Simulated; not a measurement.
# EuO: magnetic order against temperature

EuO (space group Fm3̄m, No. 225), with a = 5.144 Å. Classical Heisenberg spins (512 of them), simulated by Monte Carlo with exchange couplings computed with PBE with a Hubbard term (U − J = 6.0 eV on Eu, a chosen value on which the result depends).

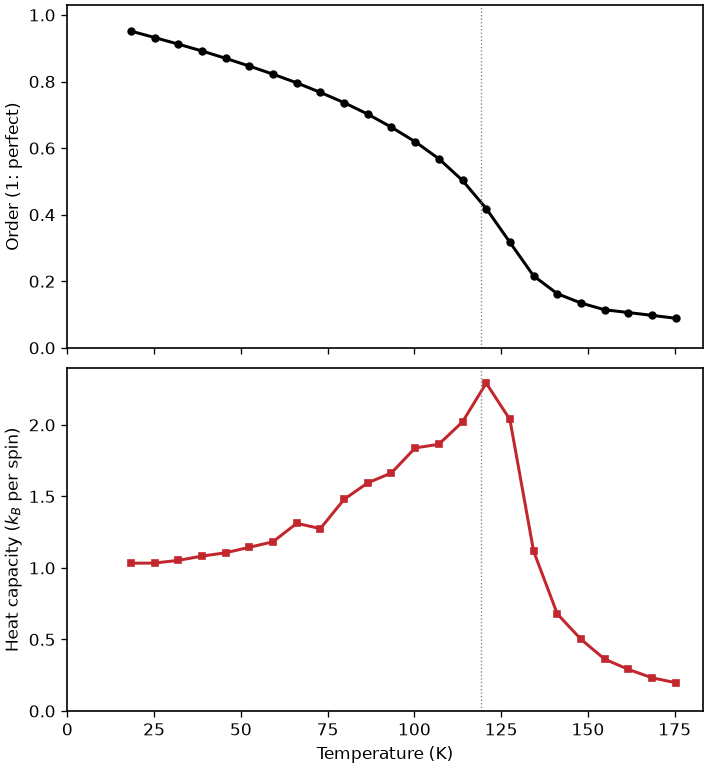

The heat capacity peaks near 119 K, where the ferromagnetic order breaks down. Mean-field theory with the same couplings puts the transition at 151 K, about 30 % higher, because it leaves out the fluctuations of neighbouring spins. The measured transition lies at 69 K. Above the peak a little order remains because the simulated piece of crystal is finite, and the scatter of the points is statistical. Towards low temperature the heat capacity tends to one k_B per spin, not to zero: the spins are classical vectors.

Measured cost: 5.6 min on 2 threads of Arm Neoverse V1, shared host (SCF, exchange couplings and bands, from a saved state, PBE+U, spin-polarised, EuO, 2 atoms, k-mesh 10×10×10, cutoff 420 eV). The earlier runs whose files it reads are not counted.
